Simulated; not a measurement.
# Electronic density of states of GaP

GaP in the cubic space group F4̄3m, with a = 5.451 Å. Computed with LDA (a plane-wave cutoff of 420 eV and 10 × 10 × 10 k-points); the density of states was taken on 16 × 16 × 16 k-points. Zero is the top of the valence band.

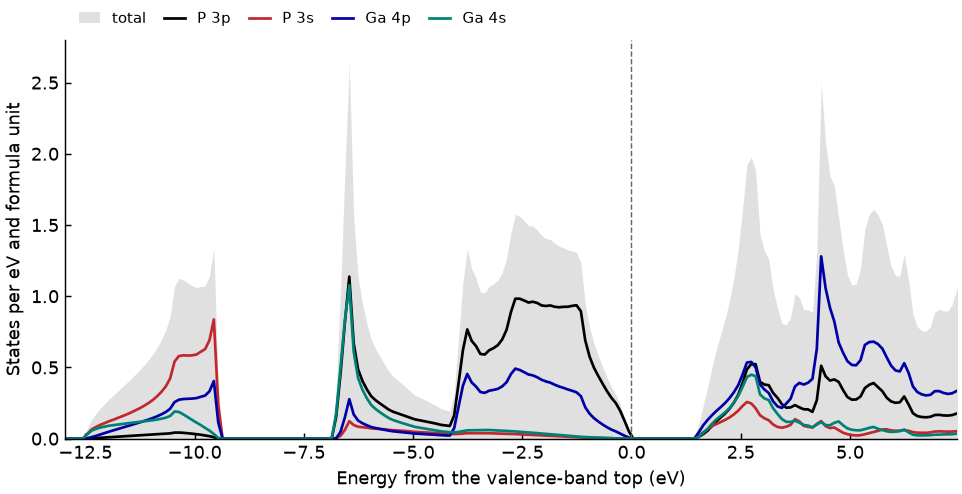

The uppermost 1 eV of the filled states is mostly P 3p (77 %) with Ga 4p (19 %). The gap is 1.5 eV wide. Two groups of filled states stand apart in the plot, 2.7 eV from each other: 6 electrons per formula unit between −6.8 and 0.0 eV (P 3p leads) and 2 electrons per formula unit between −12.4 and −9.5 eV (P 3s leads).

LDA as a rule gives too small a gap.

The run (SCF, bands and DOS, LDA, GaP, 2 atoms, k-mesh 10×10×10, cutoff 420 eV, dense mesh 16×16×16) took 6.8 s on 2 threads of Arm Neoverse V2, shared host.
